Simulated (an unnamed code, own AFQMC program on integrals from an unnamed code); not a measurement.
# AlN (singlet): quantum Monte Carlo beside coupled cluster at distance Al1–N2 = 2.701 Å, 6-31G

How near does AFQMC come to the top of the ladder for AlN (singlet)?

Program: unnamed code, Gaussian basis, and an in-house AFQMC program on its integrals; all values are calculated. Level of theory: 6-31G, frozen cores. These are calculated values, not measurements.

Plan: Full CI; PBE (unrestricted); CCSD(T) on RHF; Full CI in the symmetry of the determinant; Full CI; r2SCAN (unrestricted); CCSDT(Q) on RHF; PBE0 (unrestricted); B3LYP (unrestricted); CCSDTQ on RHF; wB97M-V (unrestricted); B2PLYP (unrestricted); Phaseless AFQMC, CISD trial on RHF; Phaseless AFQMC, first-order trial on RHF; Phaseless AFQMC, first-order trial on RHF; UHF; CCSD(T) on UHF; Full CI; Full CI (triplet); CCSDT(Q) on UHF; CCSDTQ on UHF; Phaseless AFQMC, CISD trial on UHF; Phaseless AFQMC, first-order trial on UHF.

11 further runs of the same task are left out: 1 for a known fault of the program, 10 that didn't finish.

## (1) What is computed

The geometry derives from a PBE0/def2-TZVP stationary point (not a proven minimum). One bond is set to the value named and the two fragments are kept rigid.

2 atoms, charge 0, spin multiplicity 1.

Atoms are counted from 1 here; the program's logs count them from 0.

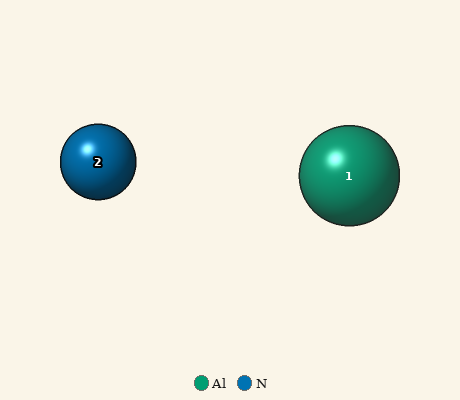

The structure; aluminium teal, nitrogen blue; atoms are numbered from 1 in the order of the file.

Coordinates:

```
Al    0.0000    0.0000    0.0000
N     0.0000    0.0000    2.7010
```

## (2) Full CI

Contents of in.yaml:

```yaml
crystal:
  periodic: [false, false, false]
  atoms:
    - {symbol: Al, position_ang: [0.000000, 0.000000, 0.000000]}
    - {symbol: N, position_ang: [0.000000, 0.000000, 2.701000]}
basis:
  gaussian: {orbitals: 6-31G}
correlation: {method: fci, electrons: outside_noble_gas}
```

The run is started by

```sh
dft run in.yaml --threads 1 --pin off --events-out ev --progress --plain --max-ram 16896MiB --backend cuda --devices 0, --max-vram 18GiB
```

Log, shortened:

```text
Functional definition: HF
  name "HF"
  cite "Fock, Z. Phys. 61, 126 (1930) doi:10.1007/BF01340294"
  parent pbe
[...]
448 factors; integrals over basis functions are off by at most 3.3e-8 eV
[...]
mean field -8057.38370165 eV, -296.1033895447 hartree, gradient 2.2e-6 eV, S^2 0.000000; 11 other end points of the search recorded, 0 dependent functions left out; unrestricted orbitals would lower it
[...]
determinant -8057.38370165 eV, -296.1033895447 hartree, with singles and doubles -8061.14060287 eV, -296.2414531181 hartree
determinant -8055.95248392 eV, -296.0507932632 hartree, with singles and doubles -8060.05789506 eV, -296.2016643399 hartree
unrestricted determinant -8059.28801433 eV, -296.1733717451 hartree, S^2 1.4818
6 core orbitals not correlated: weight in the atoms' cores, before any rotation towards them, 1.000 or more for the frozen orbitals, at most 0.000 for the correlated occupied ones
reference -8057.38370165 eV, -296.1033895447 hartree; 4, 4 occupied and 12, 12 virtual orbitals, 448 factors
state -8061.61456749 eV, -296.2588709967 hartree
Total energy: -8061.61456749 eV, -296.2588709967 hartree
```

Wall time 10 s (1 × NVIDIA H100 80GB HBM3 with 1 thread of AMD EPYC 7R13 (Zen 3), shared host).

From the report: 827,648 determinants, symmetry A2.

## (3) PBE (unrestricted)

Edit in.yaml of step 2 so:

```diff
@@ -7,2 +7,4 @@
   gaussian: {orbitals: 6-31G}
-correlation: {method: fci, electrons: outside_noble_gas}
+magnetization: {spin_polarized: true, initial_magnetization: 0}
+hamiltonian: {xc: {name: PBE}}
+output: {orbitals: {seedname: orbitals}}
```

The run is started by

```sh
dft run in.yaml --threads 1 --pin off --events-out ev --progress --plain --max-ram 5632MiB --backend cpu
```

Log, shortened:

```text
Functional definition: PBE
  name "PBE"
  cite "Perdew, Burke & Ernzerhof, Phys. Rev. Lett. 77, 3865 (1996) doi:10.1103/PhysRevLett.77.3865"
  parent pbe
[...]
270 factors; integrals over basis functions are off by at most 1.6e-4 eV
[...]
mean field -8074.87217291 eV, -296.7460790096 hartree, gradient 9.0e-7 eV, S^2 1.000000; 18 other end points of the search recorded, 0 dependent functions left out
reference -8074.87220148 eV, -296.7460800596 hartree; 10, 10 occupied and 12, 12 virtual orbitals, 270 factors
Total energy: -8074.87220148 eV, -296.7460800596 hartree
```

It took 3.2 s on 1 thread of AMD EPYC 7R13 (Zen 3), shared host.

From the report: ⟨S²⟩ of the determinant 1.000 (pure singlet: 0.00). The determinant is far from a pure spin state, so its energy mixes those of several spin states (harmless only where they are near-degenerate, as at dissociation).

## (4) CCSD(T) on RHF

Contents of in.yaml:

```yaml
crystal:
  periodic: [false, false, false]
  atoms:
    - {symbol: Al, position_ang: [0.000000, 0.000000, 0.000000]}
    - {symbol: N, position_ang: [0.000000, 0.000000, 2.701000]}
basis:
  gaussian: {orbitals: 6-31G}
magnetization: {spin_polarized: false}
correlation: {method: ccsd_t, electrons: outside_noble_gas, hamiltonian_folder: ham}
```

The run is started by

```sh
dft run in.yaml --threads 1 --pin off --events-out ev --progress --plain --max-ram 16896MiB --backend cuda --devices 0, --max-vram 18GiB
```

Log, shortened:

```text
Functional definition: HF
  name "HF"
  cite "Fock, Z. Phys. 61, 126 (1930) doi:10.1007/BF01340294"
  parent pbe
[...]
270 factors; integrals over basis functions are off by at most 1.6e-4 eV
[...]
mean field -8057.38368453 eV, -296.1033889156 hartree, gradient 2.0e-6 eV, S^2 0.000000; 11 other end points of the search recorded, 0 dependent functions left out; unrestricted orbitals would lower it
[...]
second order -2.90585593 eV of doubles, -0.00000000 eV of singles
cycle   1  -3.75834494 eV  change   -1.5e-3 eV  update   8.7e-3
[...]
cycle  20  -3.80621417 eV  change    3.3e-6 eV  update   1.9e-6
perturbative correction -0.20151748 eV, -0.0074056309 hartree
WARN: the results are in doubt because among natural orbitals full CI differs from the method by -0.096 eV
Total energy: -8061.39141618 eV, -296.2506703372 hartree
In doubt: among natural orbitals full CI differs from the method by -0.096 eV
```

Run time: 3.3 s. Hardware: 1 × NVIDIA H100 80GB HBM3 with 1 thread of AMD EPYC 7R13 (Zen 3), shared host.

From the report: correlation -4.0077 eV; T1 0.043; largest double amplitude 0.26. Mind the lines of doubt at the end of the log.

This run also writes the integrals to the folder ham.

## (5) Full CI in the symmetry of the determinant

Contents of in.yaml:

```yaml
crystal:
  periodic: [false, false, false]
  atoms:
    - {symbol: Al, position_ang: [0.000000, 0.000000, 0.000000]}
    - {symbol: N, position_ang: [0.000000, 0.000000, 2.701000]}
basis:
  gaussian: {orbitals: 6-31G, occupation: {up: {"A1": 7, "B1": 1, "B2": 2}, down: {"A1": 7, "B1": 1, "B2": 2}}}
correlation: {method: fci, electrons: outside_noble_gas}
```

Same command.

Log, shortened:

```text
Functional definition: HF
  name "HF"
  cite "Fock, Z. Phys. 61, 126 (1930) doi:10.1007/BF01340294"
  parent pbe
[...]
448 factors; integrals over basis functions are off by at most 3.3e-8 eV
[...]
mean field -8057.38370165 eV, -296.1033895447 hartree, gradient 1.9e-6 eV, S^2 0.000000; 0 other end points of the search recorded, 0 dependent functions left out; unrestricted orbitals would lower it
[...]
unrestricted determinant -8059.28801433 eV, -296.1733717452 hartree, S^2 1.4818
6 core orbitals not correlated: weight in the atoms' cores, before any rotation towards them, 1.000 or more for the frozen orbitals, at most 0.000 for the correlated occupied ones
reference -8057.38370165 eV, -296.1033895447 hartree; 4, 4 occupied and 12, 12 virtual orbitals, 448 factors
state -8061.61456747 eV, -296.2588709960 hartree
Total energy: -8061.61456747 eV, -296.2588709960 hartree
```

It took 2.1 s on 1 × NVIDIA H100 80GB HBM3 with 1 thread of AMD EPYC 7R13 (Zen 3), shared host.

From the report: 828,944 determinants, symmetry A1.

## (6) Full CI

Contents of in.yaml:

```yaml
hamiltonian:
  integrals:
    folder: ../ham
correlation: {method: fci}
```

The command is unchanged.

Log:

```text
Functional definition: HF
  name "HF"
  cite "Fock, Z. Phys. 61, 126 (1930) doi:10.1007/BF01340294"
  parent pbe
  exchange = exact_x
  correlation = 0
reference -8057.38368453 eV, -296.1033889156 hartree; 4, 4 occupied and 12, 12 virtual orbitals, 270 factors
state -8061.61453087 eV, -296.2588696508 hartree
Total energy: -8061.61453087 eV, -296.2588696508 hartree
```

It took 2.5 s on 1 × NVIDIA H100 80GB HBM3 with 1 thread of AMD EPYC 7R13 (Zen 3), shared host.

From the report: 827,648 determinants.

## (7) r2SCAN (unrestricted)

Contents of in.yaml:

```yaml
crystal:
  periodic: [false, false, false]
  atoms:
    - {symbol: Al, position_ang: [0.000000, 0.000000, 0.000000]}
    - {symbol: N, position_ang: [0.000000, 0.000000, 2.701000]}
basis:
  gaussian: {orbitals: 6-31G}
magnetization: {spin_polarized: true, initial_magnetization: 0}
hamiltonian: {xc: {name: r2SCAN}}
```

The run is started by

```sh
dft run in.yaml --threads 1 --pin off --events-out ev --progress --plain --max-ram 5632MiB --backend cpu
```

Log, shortened:

```text
Functional definition: r2SCAN
  name "r2SCAN"
  cite "Furness, Kaplan, Ning, Perdew & Sun, J. Phys. Chem. Lett. 11, 8208 (2020) doi:10.1021/acs.jpclett.0c02405"
  cite "Furness, Kaplan, Ning, Perdew & Sun, J. Phys. Chem. Lett. 11, 9248 (2020) doi:10.1021/acs.jpclett.0c03077"
  parent r2scan
[...]
270 factors; integrals over basis functions are off by at most 1.6e-4 eV
[...]
mean field -8078.58478208 eV, -296.8825148799 hartree, gradient 3.2e-6 eV, S^2 1.000000; 14 other end points of the search recorded, 0 dependent functions left out
reference -8078.58479456 eV, -296.8825153388 hartree; 10, 10 occupied and 12, 12 virtual orbitals, 270 factors
Total energy: -8078.58479456 eV, -296.8825153388 hartree
```

It took 7 s on 1 thread of AMD EPYC 7R13 (Zen 3), shared host.

From the report: ⟨S²⟩ of the determinant 1.000 (pure singlet: 0.00). The determinant is far from a pure spin state, so its energy mixes those of several spin states (harmless only where they are near-degenerate, as at dissociation).

## (8) CCSDT(Q) on RHF

Edit in.yaml of step 7 so:

```diff
@@ -7,3 +7,3 @@
   gaussian: {orbitals: 6-31G}
-magnetization: {spin_polarized: true, initial_magnetization: 0}
-hamiltonian: {xc: {name: r2SCAN}}
+magnetization: {spin_polarized: false}
+correlation: {method: ccsdt_q, electrons: outside_noble_gas}
```

The run is started by

```sh
dft run in.yaml --threads 1 --pin off --events-out ev --progress --plain --max-ram 16896MiB --backend cuda --devices 0, --max-vram 18GiB
```

Log, shortened:

```text
Functional definition: HF
  name "HF"
  cite "Fock, Z. Phys. 61, 126 (1930) doi:10.1007/BF01340294"
  parent pbe
[...]
448 factors; integrals over basis functions are off by at most 3.3e-8 eV
[...]
mean field -8057.38370165 eV, -296.1033895447 hartree, gradient 2.2e-6 eV, S^2 0.000000; 11 other end points of the search recorded, 0 dependent functions left out; unrestricted orbitals would lower it
[...]
reference -8057.38370165 eV, -296.1033895447 hartree; 4, 4 occupied and 12, 12 virtual orbitals, 448 factors
second order -2.90589088 eV of doubles, -0.00000000 eV of singles
cycle   1  -3.29964035 eV  change   -3.9e-1 eV  update   1.4e-1
[...]
cycle  46  -4.14846963 eV  change   -3.7e-7 eV  update   5.3e-7
perturbative correction -0.09261287 eV, -0.0034034604 hartree
WARN: these amplitudes may be one of several solutions (largest doubles amplitude 0.67, level shift 0.00 eV)
Total energy: -8061.62478415 eV, -296.2592464520 hartree
```

Wall time 2.6 s (1 × NVIDIA H100 80GB HBM3 with 1 thread of AMD EPYC 7R13 (Zen 3), shared host).

From the report: correlation -4.2411 eV; T1 0.047; largest double amplitude 0.67. The report flags that the cluster equations may have other roots.

## (9) PBE0 (unrestricted)

Contents of in.yaml:

```yaml
crystal:
  periodic: [false, false, false]
  atoms:
    - {symbol: Al, position_ang: [0.000000, 0.000000, 0.000000]}
    - {symbol: N, position_ang: [0.000000, 0.000000, 2.701000]}
basis:
  gaussian: {orbitals: 6-31G}
magnetization: {spin_polarized: true, initial_magnetization: 0}
hamiltonian: {xc: {name: PBE0}}
output: {orbitals: {seedname: orbitals}}
```

The run is started by

```sh
dft run in.yaml --threads 1 --pin off --events-out ev --progress --plain --max-ram 5632MiB --backend cpu
```

Log, shortened:

```text
Functional definition: PBE0
  name "PBE0"
  cite "Adamo & Barone, J. Chem. Phys. 110, 6158 (1999) doi:10.1063/1.478522"
  cite "Perdew, Burke & Ernzerhof, Phys. Rev. Lett. 77, 3865 (1996) doi:10.1103/PhysRevLett.77.3865"
  parent pbe
[...]
270 factors; integrals over basis functions are off by at most 1.6e-4 eV
[...]
mean field -8075.32053419 eV, -296.7625559828 hartree, gradient 9.5e-6 eV, S^2 1.000000; 13 other end points of the search recorded, 0 dependent functions left out
reference -8075.32055545 eV, -296.7625567638 hartree; 10, 10 occupied and 12, 12 virtual orbitals, 270 factors
Total energy: -8075.32055545 eV, -296.7625567638 hartree
```

It took 2.5 s on 1 thread of AMD EPYC 7R13 (Zen 3), shared host.

From the report: ⟨S²⟩ of the determinant 1.000 (pure singlet: 0.00). The determinant is far from a pure spin state, so its energy mixes those of several spin states (harmless only where they are near-degenerate, as at dissociation).

## (10) B3LYP (unrestricted)

Edit in.yaml of step 9 so:

```diff
@@ -8,3 +8,2 @@
 magnetization: {spin_polarized: true, initial_magnetization: 0}
-hamiltonian: {xc: {name: PBE0}}
-output: {orbitals: {seedname: orbitals}}
+hamiltonian: {xc: {name: B3LYP}}
```

Same command.

Log, shortened:

```text
Functional definition: B3LYP
  name "B3LYP"
  cite "Stephens, Devlin, Chabalowski & Frisch, J. Phys. Chem. 98, 11623 (1994) doi:10.1021/j100096a001"
  cite "Becke, Phys. Rev. A 38, 3098 (1988) doi:10.1103/PhysRevA.38.3098"
  cite "Lee, Yang & Parr, Phys. Rev. B 37, 785 (1988) doi:10.1103/PhysRevB.37.785"
  cite "Vosko, Wilk & Nusair, Can. J. Phys. 58, 1200 (1980) doi:10.1139/p80-159"
[...]
270 factors; integrals over basis functions are off by at most 1.6e-4 eV
[...]
mean field -8080.88110335 eV, -296.9669031300 hartree, gradient 1.7e-5 eV, S^2 1.000000; 11 other end points of the search recorded, 0 dependent functions left out
reference -8080.88127813 eV, -296.9669095533 hartree; 10, 10 occupied and 12, 12 virtual orbitals, 270 factors
Total energy: -8080.88127813 eV, -296.9669095533 hartree
```

It took 2.3 s on 1 thread of AMD EPYC 7R13 (Zen 3), shared host.

From the report: ⟨S²⟩ of the determinant 1.000 (pure singlet: 0.00). The determinant is far from a pure spin state, so its energy mixes those of several spin states (harmless only where they are near-degenerate, as at dissociation).

## (11) CCSDTQ on RHF

Edit in.yaml of step 10 so:

```diff
@@ -7,3 +7,3 @@
   gaussian: {orbitals: 6-31G}
-magnetization: {spin_polarized: true, initial_magnetization: 0}
-hamiltonian: {xc: {name: B3LYP}}
+magnetization: {spin_polarized: false}
+correlation: {method: ccsdtq, electrons: outside_noble_gas}
```

The run is started by

```sh
dft run in.yaml --threads 1 --pin off --events-out ev --progress --plain --max-ram 16896MiB --backend cuda --devices 0, --max-vram 18GiB
```

Log, shortened:

```text
Functional definition: HF
  name "HF"
  cite "Fock, Z. Phys. 61, 126 (1930) doi:10.1007/BF01340294"
  parent pbe
[...]
448 factors; integrals over basis functions are off by at most 3.3e-8 eV
[...]
mean field -8057.38370165 eV, -296.1033895447 hartree, gradient 2.2e-6 eV, S^2 0.000000; 11 other end points of the search recorded, 0 dependent functions left out; unrestricted orbitals would lower it
[...]
reference -8057.38370165 eV, -296.1033895447 hartree; 4, 4 occupied and 12, 12 virtual orbitals, 448 factors
second order -2.90589088 eV of doubles, -0.00000000 eV of singles
cycle   1  -3.29964065 eV  change   -3.9e-1 eV  update   1.4e-1
[...]
cycle  22  -4.22658588 eV  change   -3.9e-7 eV  update   6.1e-7
WARN: these amplitudes may be one of several solutions (largest doubles amplitude 0.78, level shift 0.00 eV)
Total energy: -8061.61028753 eV, -296.2587137109 hartree
```

Run time: 8 s. Hardware: 1 × NVIDIA H100 80GB HBM3 with 1 thread of AMD EPYC 7R13 (Zen 3), shared host.

From the report: correlation -4.2266 eV; T1 0.047; largest double amplitude 0.78. The report flags that the cluster equations may have other roots.

(Continued in part 2 of 3.)
